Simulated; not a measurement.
**Energy of Ta along an even scaling of the cell**

System: Ta (Fm-3m, 1 atom in the cell).
Method: Kohn-Sham DFT of a periodic cell, PBEsol, built-in PAW, no spin polarisation.

The 6 runs differ only in the geometry, by an even scaling of the cell at fixed fractional positions. The structure derives from an entry of the Crystallography Open Database.

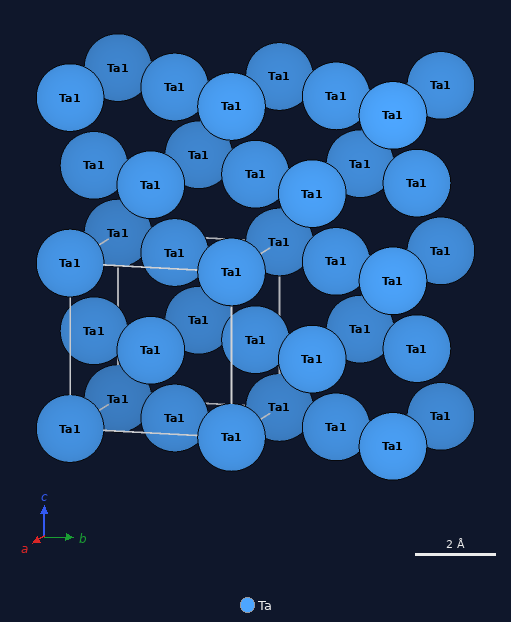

Figure 1. The structure of run 4 (spheres-only view of the cell 4 times as large as that of the calculation, set on its symmetry axes, repeated 1 × 2 × 2, seen slightly off an axis; atoms are numbered from 1 in the order of the input).

**Input of run 4**
```yaml
crystal:
  lattice:
    - [0.0, 2.11, 2.11]
    - [2.11, 0.0, 2.11]
    - [2.11, 2.11, 0.0]
  atoms:
    - { symbol: Ta, position: [0.0, 0.0, 0.0] }
hamiltonian:
  xc: pbesol
  pseudopotentials: { kind: paw }
kpoints:
  mp_grid: { grid: [11, 11, 11] }
scf:
  occupations: { method: fermi_dirac, width: 0.05 }
output:
  forces: true
  stress: true
  eigenvalues: true
```

Command:
```bash
dft run input.yaml --threads 2 --pin off --max-ram 5632MiB --backend cpu --events-out ev --progress --plain --runs-dir out
```

Lattice vectors (Å) and fractional positions of run 4:
```
   0.000000    2.110000    2.110000
   2.110000    0.000000    2.110000
   2.110000    2.110000    0.000000
Ta  0.000000  0.000000  0.000000
```

Run 3 differs from it as follows:
```diff
-    - [0.0, 2.11, 2.11]
-    - [2.11, 0.0, 2.11]
-    - [2.11, 2.11, 0.0]
+    - [0.0, 2.0958384995, 2.0958384995]
+    - [2.0958384995, 0.0, 2.0958384995]
+    - [2.0958384995, 2.0958384995, 0.0]
```

**Results, with one run withheld**

| run | volume per atom (Å³) | free energy per atom, from the lowest run given (meV) | pressure (GPa) |
| --- | --- | --- | --- |
| 1 | 17.661 | 10.56 | 6.79 |
| 2 | 18.036 | 0.00 | 2.29 |
| 3 | 18.412 | ? | ? |
| 4 | 18.788 | 8.30 | −5.59 |
| 5 | 19.539 | 50.42 | −12.16 |
| 6 | 19.915 | 82.33 | −15.01 |

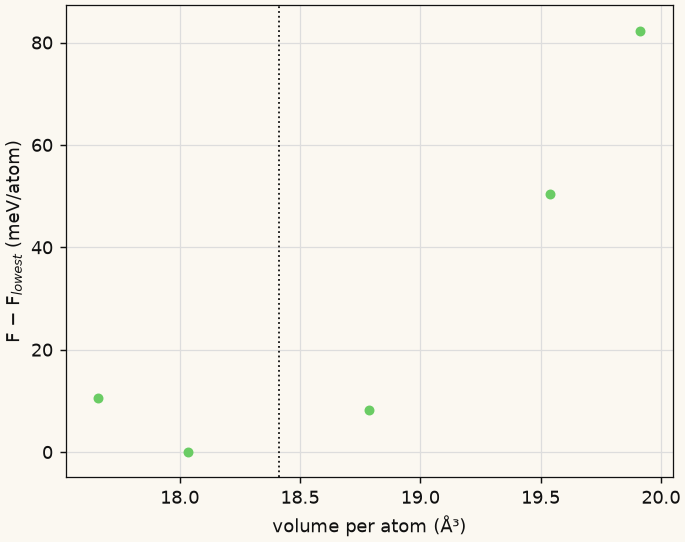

Figure 2. Free energy per atom of the runs given; the dotted line marks run 3.

Estimate the energy of run 3 from the others.

A cubic polynomial in V^(−2/3) (the Birch–Murnaghan form), fitted to the 5 runs given, misses them by at most 0.02 meV per atom. With x = V^(−2/3) − 0.14166 Å⁻², it reads F = 7.2122 − 6555.6 x + 1.2437e+06 x² − 2.1377e+06 x³ (meV per atom). At run 3 it gives −0.48 meV per atom, and the run itself gives −0.47. The slope of the fit gives a pressure −dF/dV of −1.84 GPa there, and the run prints −1.83 GPa. The fit has its minimum at 18.241 Å³ per atom, where V d²F/dV² gives 199 GPa: the bulk modulus at this level, since symmetry fixes the shape and the positions.

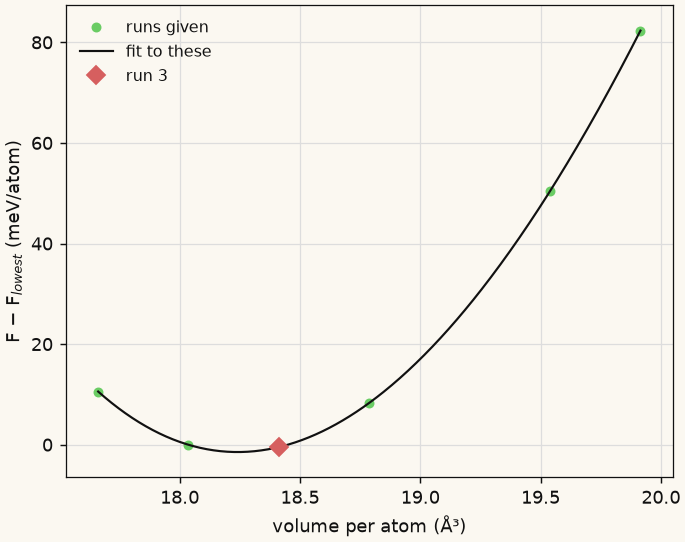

Figure 3. The fit and the withheld run.

**Output, shortened to warnings, some set-up lines, iterations and results (run 3)**
```
Basis set: ecut = 420 eV, 339 PW (Γ), exchange–correlation on 40×40×40 points (8 copies of the dense FFT grid, shifted against one another)
Symmetry: 48 space group operations
k-points: 56 of 1331
Initial density: superposition of atomic densities (neutral atoms: chi_scale 0, normalization atom), corrected by the library's trained network
[...]
SCF iter   1: F=—  HF=-9806.228751 eV  |F-HF|=—  |Δ(HF+E_count)|=         —  Δρ=2.82e-3  dr2=6.25e-4  ethr=1.77e-3  ⟨swp⟩=6.0  Hψ=3566  notcnv=0
SCF iter   2: F=—  HF=-9806.228668 eV  |F-HF|=—  |Δ(HF+E_count)|=   8.34e-5  Δρ=1.45e-3  dr2=1.28e-4  ethr=4.81e-6  ⟨swp⟩=2.5  Hψ=1385  notcnv=0
SCF iter   3: F=—  HF=-9806.228714 eV  |F-HF|=—  |Δ(HF+E_count)|=   4.62e-5  Δρ=1.68e-4  dr2=1.88e-6  ethr=9.88e-7  ⟨swp⟩=1.1  Hψ=625  notcnv=0
SCF iter   4: F=—  HF=-9806.228712 eV  |F-HF|=—  |Δ(HF+E_count)|=   1.73e-6  Δρ=4.70e-5  dr2=1.06e-7  ethr=1.45e-8  ⟨swp⟩=2.7  Hψ=986  notcnv=0
SCF iter   5: F=-9806.228712 eV  HF=-9806.228712 eV  |F-HF|=5.69e-10  |Δ(HF+E_count)|=   8.56e-9  Δρ=5.17e-6  dr2=3.05e-9  ethr=8.16e-10  ⟨swp⟩=2.0  Hψ=942  notcnv=0
SCF iter   6: F=-9806.228712 eV  HF=-9806.228712 eV  |F-HF|=1.71e-10  |Δ(HF+E_count)|=  4.55e-11  Δρ=2.13e-6  dr2=3.24e-10  ethr=2.34e-11  ⟨swp⟩=2.0  Hψ=1915  notcnv=0
SCF 1 converged in 6 iterations: F = -9806.228712 eV  dr2 = 3.24e-10
SCF converged after 6 iterations
Free energy (F): -9806.228712 eV
Harris-Foulkes:  -9806.228712 eV  (|F-HF|=1.71e-10)
Internal energy: -9806.216917 eV  (E = F + TS)
E sigma→0 (E₀):  -9806.222815 eV
Entropy (-TS):   -0.011796 eV (-11.796 meV/atom)
Fermi energy:    18.421996 eV
--- Per-component energies (eV) ---
  E_band       = -111.375740
  E_kinetic    = 365.418270
  E_local      = -562.366416  (includes V_loc(G=0)·N_el)
  E_nonlocal   = 17.012728
  E_hartree    = 193.377883
  E_xc         = -216.667787
  E_vxc        = -203.385746  (∫ρ·V_xc dr)
  E_paw        = -8272.300630  (= ΣΔE_a)
  E_vpaw       = -114.810384  (= ΣTr[D̂ρ^β])
  E_aug_tail   = 0.000137  (compensation charges beyond the density's cutoff)
  E_ewald      = -1330.904749
  E_core_change = 0.213646  (= ΣΔE_core)
  E_smearing   = -0.011796  (= −TS)
  E_closure    = -0.000000  (closes the sum)
  Σ components = -9806.228712   (vs F -9806.228712, Δ=0.00e0)
--- Forces (eV/Å), atoms counted from 1 ---
  atom   1  Ta     0.00000000     0.00000000     0.00000000
  max |Σ_I F_I| component: 7.40e-32 eV/Å
--- Stress (GPa, compression-positive) ---
       -1.830479       0.000000       0.000000
       -0.000000      -1.830479      -0.000000
        0.000000      -0.000000      -1.830479
  P = ⅓ Tr σ = -1.8305 GPa (-18.305 kbar)
```

Notes: Spin–orbit coupling is left out, which matters for Ta.

Run times: 6 timed runs behind this (PBEsol single point) took 0.5 to 0.53 s of wall time each (median 0.52 s), on 2 threads of AMD EPYC 7B13 (Zen 3). The hosts were shared, so the times are rough. The program was a development build.
